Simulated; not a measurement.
# Run report: GaN, single-point calculation

GaN (4 atoms in the cell), computed with DFT LDA, scalar-relativistic, plane waves, PAW, no spin polarisation.

The structure derives from a Materials Project entry. Figures and captions count atoms from 1; the log counts them from 0 in places.

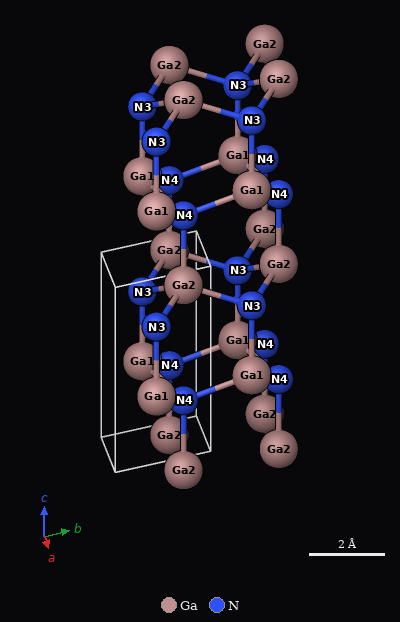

The structure as given in the input (ball-and-stick view of the cell of the calculation, repeated 2 × 2 × 2, seen at an oblique angle; atoms are numbered from 1 in the order of the input). Near neighbours in the crystal (not all of them lie inside the picture): Ga has 4 N at 1.95 to 1.96 Å; N has 4 Ga at 1.95 to 1.96 Å.

### Summary

| quantity | value |
| --- | --- |
| outcome | converged |
| space group (tolerance 0.01 Å) | P6₃mc (186) |
| electrons treated | 36 |
| free energy | −8164.1536 eV |
| Fermi energy | 10.268 eV |
| gap on the k-point mesh | 1.91 eV |
| pressure | −6.39 GPa |
| largest force (length of the vector) | 0.007 eV/Å |
| hardware | 4 threads of AMD EPYC (Zen 3), 189 GiB of memory available, shared host |
| wall time | 3.7 s (CPU time 5.2 s) |
| peak memory | 0.35 GiB |

### Notes

The cell is under a tension of 6.4 GPa at this level, so it is not at its equilibrium volume.

### Input
```yaml
crystal:
  lattice:
    - [3.1889304, 0.0, 0.0]
    - [-1.5944652, 2.76169474, 0.0]
    - [0.0, 0.0, 5.19235725]
  atoms:
    - { symbol: Ga, position: [0.66666667, 0.33333333, 0.49908371] }
    - { symbol: Ga, position: [0.33333333, 0.66666667, 0.99908371] }
    - { symbol: "N", position: [0.66666667, 0.33333333, 0.87591629] }
    - { symbol: "N", position: [0.33333333, 0.66666667, 0.37591629] }
basis:
  ecutwfc: 420
kpoints:
  mp_grid: { grid: [6, 6, 4] }
hamiltonian:
  xc: lda
scf:
  occupations: { method: gaussian, width: 0.1 }
output:
  forces: true
  stress: true
  eigenvalues: true
```

Run as:
```bash
dft run input.yaml --threads 4 --pin off --max-ram 8192MiB --backend cpu --events-out ev --progress --plain --runs-dir out
```

### Output
```
Engine: dft, x86_64-unknown-linux-gnu
Pseudopotentials: kind: paw
Pseudopotential: Ga, paw, valence charge 13, recommended cutoff 420 eV (normal), Ga.paw
Pseudopotential: N, paw, valence charge 5, recommended cutoff 420 eV (normal), N.paw
Functional definition: SPW92
  exchange = slater_x
  correlation = pw_c
Crystal: 4 atoms, lattice volume = 45.728 Å³
Basis set: ecut = 420 eV, 917 PW (Γ)
Bands: 22, of which v1, the nominal top of the filled ones, is band 18 counted from 1 (17 counted from 0)
Symmetry: 12 space group operations
Space group: P63mc (ITA 186), of the structure as read, at distance tolerance 3.6e-5 Å
k-points: 21 of 144 (time reversal used)
Non-local potential: Ga, projectors of the file, l = 0: 2, l = 1: 2, l = 2: 3, l = 3: 1
Non-local potential: N, projectors of the file, l = 0: 2, l = 1: 2, l = 2: 1
PAW form: soft (Blöchl's): semilocal exchange-correlation on the pseudo side does not see the compensation charge
PAW frozen core: Ga, regenerated for the run's functional, and the local potential with it (the file was generated under x = pbe(κ = 0.804, μ = 0.2195149727645171), c = pbe(β = 0.06672455060314922))
PAW frozen core: N, regenerated for the run's functional, and the local potential with it (the file was generated under x = pbe(κ = 0.804, μ = 0.2195149727645171), c = pbe(β = 0.06672455060314922))
PAW one-centre angular grid: Ga, 590 points (default); XC on 64 Gauss nodes
PAW one-centre angular grid: N, 110 points (default); XC on 64 Gauss nodes
Initial density: superposition of atomic densities (neutral atoms: chi_scale 0, normalization atom), corrected by the library's trained network
Initial wavefunctions: pseudopotential atomic-orbital guess
Functional: x = slater, c = lda
SCF iter   1: F=—  HF=-8164.176955 eV  |F-HF|=—  |Δ(HF+E_count)|=         —  Δρ=1.34e-2  dr2=7.94e-2  ethr=1.77e-3  ⟨swp⟩=4.6  Hψ=1783  notcnv=0
preconditioner: auto → Resta (q_TF=auto, 2.622 Å⁻¹)  ε∞=5.0  [insulator: Δε(μ)=1.801 eV  Ē_g=16.473 eV  σ=0.100 eV  W_gap=1.00  n_scr=22 (ndim 8)  ℏωp=32.9 eV  f_vac=0.009  D(μ)=0.00/eV (n_scr^D=0)  ε∞_Penn≈5.0]
SCF iter   2: F=—  HF=-8164.154651 eV  |F-HF|=—  |Δ(HF+E_count)|=   2.23e-2  Δρ=3.55e-3  dr2=3.25e-3  ethr=2.20e-4  ⟨swp⟩=2.3  Hψ=859  notcnv=0
SCF iter   3: F=—  HF=-8164.153757 eV  |F-HF|=—  |Δ(HF+E_count)|=   8.94e-4  Δρ=1.61e-3  dr2=5.68e-4  ethr=9.03e-6  ⟨swp⟩=1.0  Hψ=464  notcnv=0
SCF iter   4: F=—  HF=-8164.153565 eV  |F-HF|=—  |Δ(HF+E_count)|=   1.92e-4  Δρ=1.19e-4  dr2=3.58e-6  ethr=1.58e-6  ⟨swp⟩=2.0  Hψ=701  notcnv=0
SCF iter   5: F=—  HF=-8164.153575 eV  |F-HF|=—  |Δ(HF+E_count)|=   1.04e-5  Δρ=3.10e-5  dr2=3.04e-7  ethr=9.95e-9  ⟨swp⟩=2.0  Hψ=738  notcnv=0
SCF iter   6: F=—  HF=-8164.153575 eV  |F-HF|=—  |Δ(HF+E_count)|=   1.82e-7  Δρ=1.23e-5  dr2=5.98e-8  ethr=2.78e-10  ⟨swp⟩=5.4  Hψ=2077  notcnv=0
SCF iter   7: F=-8164.153575 eV  HF=-8164.153575 eV  |F-HF|=1.15e-8  |Δ(HF+E_count)|=   3.39e-8  Δρ=5.36e-6  dr2=1.26e-8  ethr=1.66e-10  ⟨swp⟩=4.0  Hψ=1610  notcnv=0
SCF 1 converged in 7 iterations: F = -8164.153575 eV  dr2 = 1.26e-8
  greatest PAW one-centre occupation: 0.996 electrons in one spin orbital (limit 2), on the Ga atom at site 1 (counted from 0), in its partial waves of l = 2
SCF converged after 7 iterations
Free energy (F): -8164.153575 eV
Harris-Foulkes:  -8164.153575 eV  (|F-HF|=1.15e-8)
Internal energy: -8164.153575 eV  (E = F + TS)
E sigma→0 (E₀):  -8164.153575 eV
Fermi energy:    10.267616 eV
--- Per-component energies (eV) ---
  E_band       = -25.506359
  E_kinetic    = 493.248447
  E_local      = -3912.433161  (includes V_loc(G=0)·N_el)
  E_nonlocal   = 955.168179
  E_hartree    = 1794.449726
  E_xc         = -255.354589
  E_vxc        = -268.009728  (∫ρ·V_xc dr)
  E_paw        = -4070.344306  (= ΣΔE_a)
  E_vpaw       = -882.380509  (= ΣTr[D̂ρ^β])
  E_aug_tail   = 0.000098  (compensation charges beyond the density's cutoff)
  E_ewald      = -3172.505017
  E_core_change = 3.617048  (= ΣΔE_core)
  E_smearing   = -0.000000  (= −TS)
  E_closure    = 0.000000  (closes the sum)
  Σ components = -8164.153575   (vs F -8164.153575, Δ=0.00e0)
--- Forces (eV/Å), atoms counted from 1 ---
  atom   1  Ga     0.00000000     0.00000000     0.00667031
  atom   2  Ga    -0.00000000    -0.00000000     0.00667031
  atom   3  N      0.00000000     0.00000000    -0.00666892
  atom   4  N      0.00000000    -0.00000000    -0.00666892
  max |Σ_I F_I| component: 2.77e-6 eV/Å
--- Stress (GPa, compression-positive) ---
       -6.468392      -0.000000       0.000000
        0.000000      -6.468392       0.000000
        0.000000       0.000000      -6.241513
  P = ⅓ Tr σ = -6.3928 GPa (-63.928 kbar)
--- Band table (eV; the first three rows and the last of 21) ---
  k-point 0: bands = ["-6.5309", "-5.6888", "-4.2722", "-4.2573", "-4.2573", "-4.1975", "-4.1975", "-4.0096", "-4.0096", "-3.9116", "-3.9116", "-2.5242", "2.1911", "8.2689", "8.2689", "9.2741", "9.3131", "9.3131", "11.2185", "13.4481", "18.3470", "19.0156"]
  k-point 1: bands = ["-6.3558", "-5.7450", "-4.2538", "-4.2538", "-4.2111", "-4.2111", "-4.2110", "-3.9903", "-3.9903", "-3.9215", "-3.9215", "-3.1130", "3.2679", "7.7798", "8.4155", "8.4155", "9.1534", "9.1534", "12.3964", "13.5630", "17.9563", "18.6543"]
  k-point 2: bands = ["-5.9843", "-5.9843", "-4.2373", "-4.2373", "-4.2373", "-4.2373", "-3.9514", "-3.9514", "-3.9514", "-3.9514", "-3.8886", "-3.8886", "5.4629", "5.4629", "8.7780", "8.7780", "8.7780", "8.7780", "13.4881", "13.4881", "17.6090", "17.6090"]
  k-point 20: bands = ["-5.5324", "-5.5324", "-4.1401", "-4.1401", "-4.1244", "-4.1244", "-3.9890", "-3.9890", "-3.9640", "-3.9640", "-2.0417", "-2.0417", "3.0748", "3.0748", "5.0746", "5.0746", "7.8267", "7.8267", "15.6003", "15.6003", "16.4939", "16.4939"]
```
